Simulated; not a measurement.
# BaC₂: infrared and Raman lines

BaC₂ in the trigonal space group R3̄m, a = 5.035 Å and c = 7.314 Å. The modes were computed with LDA by linear response (a plane-wave cutoff of 1007 eV and 6 × 6 × 6 k-points). Each line is drawn with a width of 8 cm⁻¹, chosen for the plot; the lines are those of transverse modes, and the longitudinal ones of polar modes lie higher.

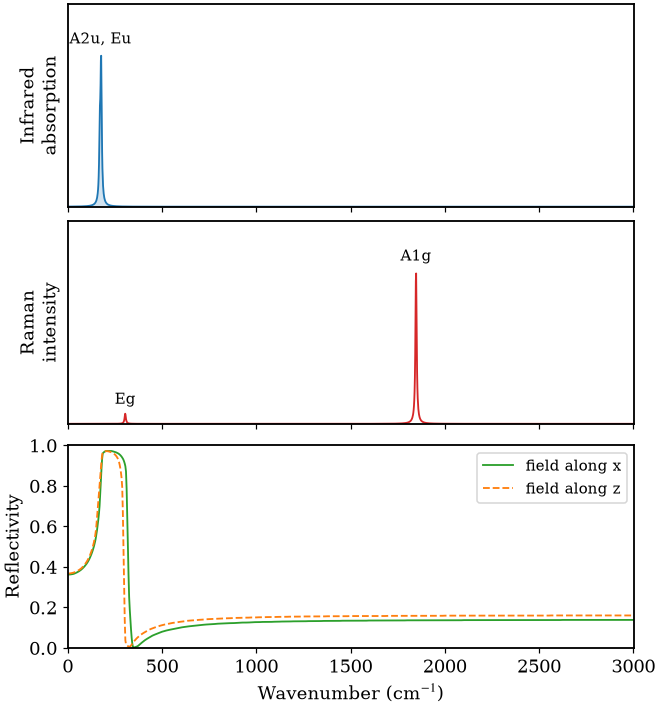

The primitive cell has three atoms, so there are 6 optical modes at the zone centre; they fall on four frequencies. In the infrared spectrum the Eu mode at 176.7 cm⁻¹ stands out. In the Raman spectrum the A1g mode at 1847.1 cm⁻¹ stands out. The crystal has a centre of inversion, so no mode shows in both spectra. With the field along x more than 80 % of the light is reflected from about 175 to 310 cm⁻¹: the reststrahlen band. The reflectivity treats each mode as an oscillator whose damping is assumed to be 2 % of its frequency.

| frequency (cm⁻¹) | modes | symmetry | infrared (strongest = 100) | Raman (strongest = 100) |
| --- | --- | --- | --- | --- |
| 170.0 | 1 | A2u | 45 | 0 |
| 176.7 | 2 | Eu | 100 | 0 |
| 304.6 | 2 | Eg | 0 | 6.7 |
| 1847.1 | 1 | A1g | 0 | 100 |

The structure is taken as given: this run doesn't tell whether it is the form that the compound takes at room conditions.

Cost of the run (DFPT phonons and Raman tensors, LDA, BaC2, 3 atoms, k-mesh 6×6×6, cutoff 1006.8 eV): 84 s of wall time on 4 threads of Arm Neoverse V2, shared host.
